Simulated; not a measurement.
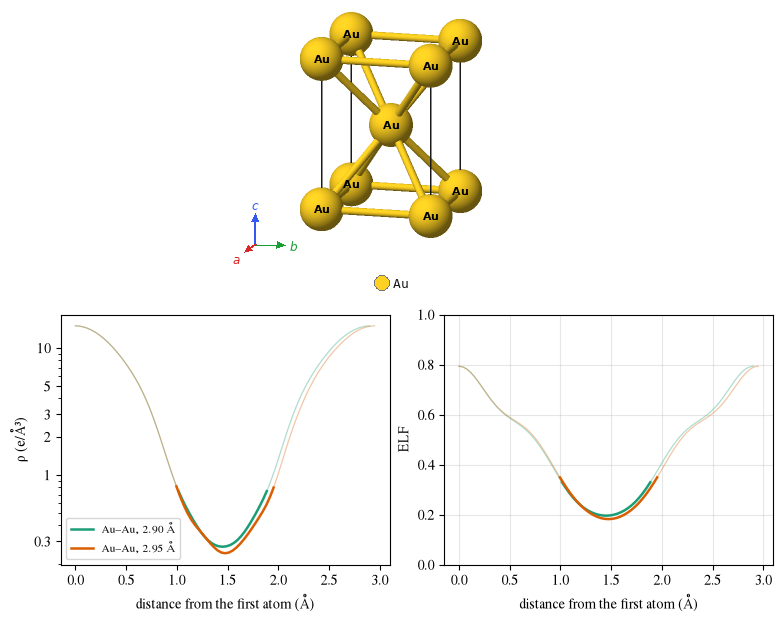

Au. Valence charge density (pseudo) and electron localisation function along straight lines between neighbouring atoms. Thin, pale parts lie inside the atomic spheres. The structure is drawn too.

Space group I4/mmm; a structure from a database of computed crystals, not necessarily the ambient phase.

Computed with an electronic-structure code, DFT r2SCAN, scalar-relativistic, plane waves, PAW.

Core electrons are frozen (PAW), and the valence fields are smoothed inside the atomic spheres.

### What can be read from the curves?

Au–Au (2.90 Å): ρ is about 0.27 e/Å³ halfway; the ELF is about 0.20 at the midpoint: no shared electron pair shows on this line.
Au–Au (2.95 Å): ρ at the midpoint is about 0.24 e/Å³; the ELF is about 0.20 at the midpoint (no shared electron pair shows on this line).

Timing: the r2SCAN cell relaxation behind this (2 atoms in its input) took 3.1 min of wall time on one thread of Intel Xeon 6975P-C (Granite Rapids), with a peak memory of 1.1 GiB. The host was shared, and the program was a development build.
